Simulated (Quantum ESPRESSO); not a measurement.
# Wannier-interpolated electron–phonon scattering in Cd (P6_3/mmc), part 4 of 5

Wanted: λ, Tc and ρ(T) of Cd (P6_3/mmc) from Quantum ESPRESSO and EPW.

Quantum ESPRESSO 7.5; DFT LDA, scalar-relativistic, plane waves, PseudoDojo 0.4.1 norm-conserving pseudopotentials.

So far, electron-phonon coupling constant: step 8 (coupling and Tc: fine k 16×16×8, q 8×8×4, width 0.15 eV, window 0.61 eV) 0.484; step 12 (coupling and Tc: fine k 26×26×12, q 13×13×6, width 0.1 eV, window 0.41 eV) 0.521. Also resistivity at 300 K (μΩ cm): step 9 (resistivity: fine k 20×20×8, q 10×10×4, adaptive width …) 18.6; step 10 (fine q mesh 16×16×8, fine mesh 16×16×8, window 0.05 eV) 14.7; step 11 (fine q mesh 13×13×6, fine mesh 26×26×12) 7.21.

## 13. Resistivity: fine k 32×32×14, q 16×16×7, adaptive width, window 0.32 eV

At these temperatures only states within a few k_B T of the Fermi level carry current, so the mesh must be dense; it is refined.

bte-3.in

```
--
&INPUTEPW
  prefix        = 'x'
  outdir        = './tmp'
  dvscf_dir     = './save'
  elph          = .true.
  etf_mem       = 1
  nbndsub       = 18
  bands_skipped = 'exclude_bands = 1-8'
  use_ws        = .true.
  vme           = 'wannier'
  asr_typ       = 'crystal'
  nk1           = 8
  nk2           = 8
  nk3           = 4
  nq1           = 4
  nq2           = 4
  nq3           = 2
  amass(1)      = 112.414
  epwwrite      = .false.
  epwread       = .true.
  wannierize    = .false.
  nkf1          = 32
  nkf2          = 32
  nkf3          = 14
  nqf1          = 16
  nqf2          = 16
  nqf3          = 7
  mp_mesh_k     = .true.
  scattering    = .true.
  iterative_bte = .true.
  epmatkqread   = .false.
  assume_metal  = .true.
  int_mob       = .false.
  carrier       = .false.
  ngaussw       = -99
  mob_maxiter   = 200
  broyden_beta  = 0.7
  fsthick       = 0.32
  degaussw      = 0.0
  nstemp        = 6
  temps         = 150 200 273 300 400 500
  restart       = .false.
  selecqread    = .false.
/
```

Started as:

```
OMP_NUM_THREADS=1 mpirun -n 8 epw.x -nk 8 -in bte-3.in > bte-3.out
```

Log:

```text
[banners, grids, parts of the stress and lines that vanish by symmetry left out]
[the first part of the log is left out]
     =============================================================================================
     Start solving iterative Boltzmann Transport Equation
     =============================================================================================
     Iteration number:         1
     =============================================================================================
       Temp     Fermi        DOS        Population SR                 Conductivity
        [K]      [eV]    [states/Ry] [carriers per cell]               [Ohm.cm]^-1
     =============================================================================================
      150.000  16.3667   0.10765E+01  -0.14710E-13    0.229624E+06    0.000000E+00    0.000000E+00
                                       0.00000E+00    0.152486E-12    0.229624E+06   -0.880085E-16
                                       0.00000E+00    0.000000E+00   -0.283818E-16    0.454278E+06
      200.000  16.3643   0.14390E+01  -0.70638E-14    0.156238E+06   -0.762431E-13    0.000000E+00
                                       0.88818E-15   -0.114665E-12    0.156238E+06    0.227806E-16
                                       0.00000E+00    0.000000E+00    0.227089E-15    0.308320E+06
      273.000  16.3617   0.32518E+01   0.47184E-14    0.110062E+06   -0.600340E-15    0.000000E+00
                                       0.00000E+00   -0.762431E-13    0.110062E+06    0.212083E-16
                                       0.00000E+00    0.000000E+00   -0.169202E-15    0.207693E+06
      300.000  16.3611   0.30756E+01  -0.33168E-14    0.100390E+06   -0.390221E-13    0.000000E+00
                                       0.00000E+00    0.774438E-13    0.100390E+06    0.739165E-16
                                       0.00000E+00    0.000000E+00   -0.188117E-15    0.185246E+06
      400.000  16.3593   0.33348E+01   0.16931E-14    0.781837E+05   -0.120068E-14    0.000000E+00
                                       0.00000E+00   -0.116466E-12    0.781837E+05    0.812738E-16
                                       0.00000E+00    0.000000E+00   -0.359857E-16    0.132368E+06
      500.000  16.3582   0.28041E+01   0.18041E-14    0.656805E+05   -0.240136E-14    0.000000E+00
                                       0.00000E+00    0.192109E-13    0.656805E+05   -0.209542E-15
                                       0.00000E+00    0.000000E+00    0.182466E-15    0.103080E+06
                                                      0.454278E+06    Max error
     [...]
     Iteration number:        17
     =============================================================================================
       Temp     Fermi        DOS        Population SR                 Conductivity
        [K]      [eV]    [states/Ry] [carriers per cell]               [Ohm.cm]^-1
     =============================================================================================
      150.000  16.3667   0.10765E+01   0.13323E-14    0.230609E+06    0.154888E-12    0.000000E+00
                                       0.00000E+00   -0.152486E-12    0.230609E+06   -0.733723E-16
                                       0.00000E+00    0.000000E+00   -0.552770E-15    0.469522E+06
      200.000  16.3643   0.14390E+01  -0.48989E-14    0.156969E+06   -0.774438E-13    0.000000E+00
[...]
273.000  16.3617   0.32518E+01  -0.28449E-14    0.110617E+06   -0.229930E-12    0.000000E+00
[...]
0.00000E+00    0.000000E+00   -0.346702E-15    0.214679E+06
      300.000  16.3611   0.30756E+01  -0.70777E-15    0.100903E+06   -0.762431E-13    0.000000E+00
                                       0.00000E+00    0.154287E-12    0.100903E+06    0.766102E-16
                                       0.00000E+00    0.000000E+00   -0.337520E-15    0.191438E+06
      400.000  16.3593   0.33348E+01   0.12490E-14    0.786095E+05   -0.948536E-13    0.000000E+00
                                      -0.22204E-15   -0.948536E-13    0.786095E+05    0.834446E-16
                                       0.00000E+00    0.000000E+00   -0.124968E-15    0.136691E+06
      500.000  16.3582   0.28041E+01   0.61062E-15    0.660559E+05    0.168095E-13    0.000000E+00
                                       0.00000E+00    0.168095E-13    0.660559E+05   -0.207228E-15
                                       0.00000E+00    0.000000E+00    0.122131E-15    0.106412E+06
                                                      0.468572E-06    Max error
```

The job ended after 5.2 min (8 MPI ranks of Arm Neoverse V1, shared host; 42 min of CPU time).

This step gave:

```yaml
iterations: 17
resistivity_at_300_k: 8.348 μΩ cm
```

Resistivity, by row:

| T (K) | rho_xx (μΩ cm) | rho_yy | rho_zz | relaxation-time approximation, mean of the axes (μΩ cm) |
| --- | --- | --- | --- | --- |
| 150 | 4.336 | 4.336 | 2.13 | 3.532 |
| 200 | 6.371 | 6.371 | 3.136 | 5.193 |
| 273 | 9.04 | 9.04 | 4.658 | 7.423 |
| 300 | 9.911 | 9.911 | 5.224 | 8.166 |
| 400 | 12.72 | 12.72 | 7.316 | 10.64 |
| 500 | 15.14 | 15.14 | 9.397 | 12.83 |

ρ(300 K) = 8.35 μΩ cm, mean of the axes, against 7.21 before (+16 %); the relaxation-time start gave 8.17. The largest adaptive width printed is 0.76 eV, against a window of 0.32 eV outside which no state is counted.

## 14. Coupling and Tc: fine k 26×26×12, q 13×13×6, width 0.05 eV, window 0.3 eV

The sum is repeated with other delta width and window to test it.

a2f-3.in

```
--
&INPUTEPW
  prefix           = 'x'
  outdir           = './tmp'
  dvscf_dir        = './save'
  elph             = .true.
  etf_mem          = 1
  nbndsub          = 18
  bands_skipped    = 'exclude_bands = 1-8'
  use_ws           = .true.
  vme              = 'wannier'
  asr_typ          = 'crystal'
  nk1              = 8
  nk2              = 8
  nk3              = 4
  nq1              = 4
  nq2              = 4
  nq3              = 2
  amass(1)         = 112.414
  epwwrite         = .false.
  epwread          = .true.
  wannierize       = .false.
  nkf1             = 26
  nkf2             = 26
  nkf3             = 12
  nqf1             = 13
  nqf2             = 13
  nqf3             = 6
  mp_mesh_k        = .true.
  ephwrite         = .true.
  eliashberg       = .true.
  liso             = .true.
  limag            = .true.
  tc_linear        = .true.
  tc_linear_solver = 'lapack'
  fsthick          = 0.3
  degaussw         = 0.05
  degaussq         = 0.5
  nqstep           = 500
  muc              = 0.13
  wscut            = 0.3
  nsiter           = 500
  nstemp           = 7
  temps            = 0.5 1.0 2.0 4.0 8.0 16.0 32.0
/
```

Started as:

```
OMP_NUM_THREADS=1 mpirun -n 8 epw.x -nk 8 -in a2f-3.in > a2f-3.out
```

Log:

```text
[the first part of the log is left out]
            Electron smearing (eV) =    0.500000000000000D-01
                 Fermi window (eV) =    0.300000000000000D+00
     Finish writing .ephmat files
     ===================================================================
     Memory usage:  VmHWM =        86Mb
                   VmPeak =       562Mb
     ===================================================================
     Finish writing dos file x.dos
     Finish writing phdos files x.phdos and x.phdos_proj
     ===================================================================
     Solve isotropic Eliashberg equations
     ===================================================================
     Finish reading freq file
                  Fermi level (eV) =     1.6365197176E+01
     DOS(states/spin/eV/Unit Cell) =     3.7764048197E-01
            Electron smearing (eV) =     5.0000000000E-02
                 Fermi window (eV) =     3.0000000000E-01
     Nr irreducible k-points within the Fermi shell =        85 out of       490
           2 bands within the Fermi window
     Finish reading egnv file
     Max nr of q-points =       204
     Finish reading ikmap files
     Start reading .ephmat files
     Finish reading .ephmat files
     a2f file is not found to estimate initial gap: calculating a2f files
     Finish reading a2f file
     Electron-phonon coupling strength =    0.6107603
     Estimated Tc using McMillan expression =   1.3770 K for muc =   0.1300
     Estimated Tc using Allen-Dynes modified McMillan expression =   1.4166 K
     Estimated Tc using SISSO machine learning model =   1.3533 K
     Estimated w_log =   6.9090 meV
     Estimated BCS superconducting gap using McMillan Tc =   0.2088 meV
     WARNING WARNING WARNING
     The code may crash since tempsmax =   32.000 K is larger than McMillan Tc =     1.377 K
     Start: Solving (isotropic) linearized Eliashberg equation with solver = lapack
     For the first Temp.    0.50  K
       Total number of frequency points nsiw(     1) =   1108
       Cutoff frequency wscut =     0.3001
     Superconducting transition temp. Tc is the one which has Max. eigenvalue close to 1
      -----------------------------------------------------------------
             Temp.       Max.         nsiw     wscut    Nr. of iters
             (K)       eigenvalue    (itemp)   (eV)      to Converge
      -----------------------------------------------------------------
             0.50      1.6233389     1108      0.3001        1
             1.00      1.3056277      554      0.3002        1
             2.00      0.9941674      277      0.3005        1
             4.00      0.6938122      139      0.3021        1
             8.00      0.4161370       69      0.3010        1
            16.00      0.1930858       35      0.3075        1
            32.00      0.0609990       17      0.3032        1
      -----------------------------------------------------------------
     Finish: Solving (isotropic) linearized Eliashberg equation
```

It took 3 min on 8 MPI ranks.

This step gave:

| Quantity | Value |
| --- | --- |
| electron-phonon coupling constant | 0.6108 |
| logarithmic mean frequency weighted by the coupling | 6.909 meV |
| density of states at the Fermi level | 0.3776 states/eV a spin and cell |

The a2F has structure finer than the step of the table below, so its rows give means over 2 meV, whole bins alone (the curve runs from 0.039 to 19.3 meV). Peaks (meV: height): 6.4: 0.229, 15.7: 0.316.

A2F against phonon energy; means over each step:

```
phonon energy (meV)     a2F
                  2  0.0298
                  4   0.104
                  6   0.212
                  8   0.174
                 10   0.149
                 12   0.115
                 14   0.153
                 16   0.282
                 18  0.0378
```

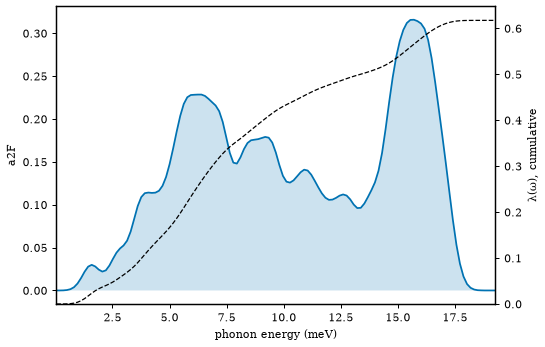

A2F, plotted against phonon energy. The dashed line is the running λ.

λ = 0.611 and ħω_log = 6.91 meV, against 0.521 and 6.85 with fine k 26×26×12, q 13×13×6, width 0.1 eV (+17 % in λ). The eigenvalue passes 1 near 2.0 K.

## 15. Coupling and Tc: fine k 32×32×14, q 16×16×7, width 0.1 eV, window 0.41 eV

The sum is repeated with other meshes, delta width and window to test it.

a2f-4.in, as its differences from a2f-3.in of step 14:

```diff
@@ -22,8 +22,8 @@
   wannierize       = .false.
-  nkf1             = 26
-  nkf2             = 26
-  nkf3             = 12
-  nqf1             = 13
-  nqf2             = 13
-  nqf3             = 6
+  nkf1             = 32
+  nkf2             = 32
+  nkf3             = 14
+  nqf1             = 16
+  nqf2             = 16
+  nqf3             = 7
   mp_mesh_k        = .true.
@@ -35,4 +35,4 @@
   tc_linear_solver = 'lapack'
-  fsthick          = 0.3
-  degaussw         = 0.05
+  fsthick          = 0.41
+  degaussw         = 0.1
   degaussq         = 0.5
```

Started as:

```
OMP_NUM_THREADS=1 mpirun -n 8 epw.x -nk 8 -in a2f-4.in > a2f-4.out
```

Log:

```text
[the first part of the log is left out]
            Electron smearing (eV) =    0.100000000000000D+00
                 Fermi window (eV) =    0.410000000000000D+00
     Finish writing .ephmat files
     ===================================================================
     Memory usage:  VmHWM =        88Mb
                   VmPeak =       563Mb
     ===================================================================
     Finish writing dos file x.dos
     Finish writing phdos files x.phdos and x.phdos_proj
     ===================================================================
     Solve isotropic Eliashberg equations
     ===================================================================
     Finish reading freq file
                  Fermi level (eV) =     1.6360111860E+01
     DOS(states/spin/eV/Unit Cell) =     3.3911658892E-01
            Electron smearing (eV) =     1.0000000000E-01
                 Fermi window (eV) =     4.1000000000E-01
     Nr irreducible k-points within the Fermi shell =       178 out of       816
           2 bands within the Fermi window
     Finish reading egnv file
     Max nr of q-points =       459
     Finish reading ikmap files
     Start reading .ephmat files
     Finish reading .ephmat files
     a2f file is not found to estimate initial gap: calculating a2f files
     Finish reading a2f file
     Electron-phonon coupling strength =    0.4923797
     Estimated Tc using McMillan expression =   0.5330 K for muc =   0.1300
     Estimated Tc using Allen-Dynes modified McMillan expression =   0.5440 K
     Estimated Tc using SISSO machine learning model =   0.5195 K
     Estimated w_log =   6.7631 meV
     Estimated BCS superconducting gap using McMillan Tc =   0.0808 meV
     WARNING WARNING WARNING
     The code may crash since tempsmax =   32.000 K is larger than McMillan Tc =     0.533 K
     Start: Solving (isotropic) linearized Eliashberg equation with solver = lapack
     For the first Temp.    0.50  K
       Total number of frequency points nsiw(     1) =   1108
       Cutoff frequency wscut =     0.3001
     Superconducting transition temp. Tc is the one which has Max. eigenvalue close to 1
      -----------------------------------------------------------------
             Temp.       Max.         nsiw     wscut    Nr. of iters
             (K)       eigenvalue    (itemp)   (eV)      to Converge
      -----------------------------------------------------------------
             0.50      1.2092986     1108      0.3001        1
             1.00      0.9715270      554      0.3002        1
             2.00      0.7391278      277      0.3005        1
             4.00      0.5161719      139      0.3021        1
             8.00      0.3109823       69      0.3010        1
            16.00      0.1463006       35      0.3075        1
            32.00      0.0472343       17      0.3032        1
      -----------------------------------------------------------------
     Finish: Solving (isotropic) linearized Eliashberg equation
```

Wall time 6 min (8 MPI ranks); 48 min of CPU time.

Numbers from this step:

* electron-phonon coupling constant: 0.4924
* logarithmic mean frequency weighted by the coupling: 6.763 meV
* density of states at the Fermi level: 0.3391 states/eV a spin and cell
* Fermi level on the fine mesh: 16.36 eV

A2F against phonon energy; read off at these points:

```csv
phonon energy (meV),a2F
1.0,0.0120
2.0,0.0214
3.0,0.0445
4.0,0.0776
5.0,0.113
6.0,0.176
6.6,0.213
7.0,0.191
8.0,0.137
9.0,0.113
10.0,0.124
11.0,0.107
12.0,0.0892
13.0,0.0811
14.0,0.101
15.0,0.224
16.0,0.256
17.0,0.134
18.0,0.00947
19.0,0
```

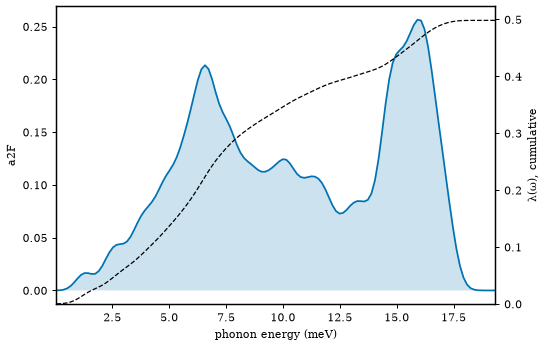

A2F, plotted against phonon energy. The dashed line is the running λ.

Tc lies where the eigenvalue is 1; mu* = 0.13. Eigenvalue against temperature:

| T (K) | largest eigenvalue of the linearised gap equation |
| --- | --- |
| 0.5 | 1.209 |
| 1 | 0.9715 |
| 2 | 0.7391 |
| 4 | 0.5162 |
| 8 | 0.311 |
| 16 | 0.1463 |
| 32 | 0.04723 |

λ = 0.492 and ħω_log = 6.76 meV, against 0.611 and 6.91 with fine k 26×26×12, q 13×13×6, width 0.05 eV (-19 % in λ). The eigenvalue passes 1 near 0.92 K.

(Continued in part 5 of 5.)

[The logs of pw.x and epw.x are selected lines.]

[Logs are printed without paths, hosts, clocks, repeated set-up lines and the standing remarks that a program may print on its own settings, such as how far it seeks lower states.]

[Hosts, paths, dates, database ids (printed as entryN), source tags and the programs' standing remarks are cut or masked in the printed files.]
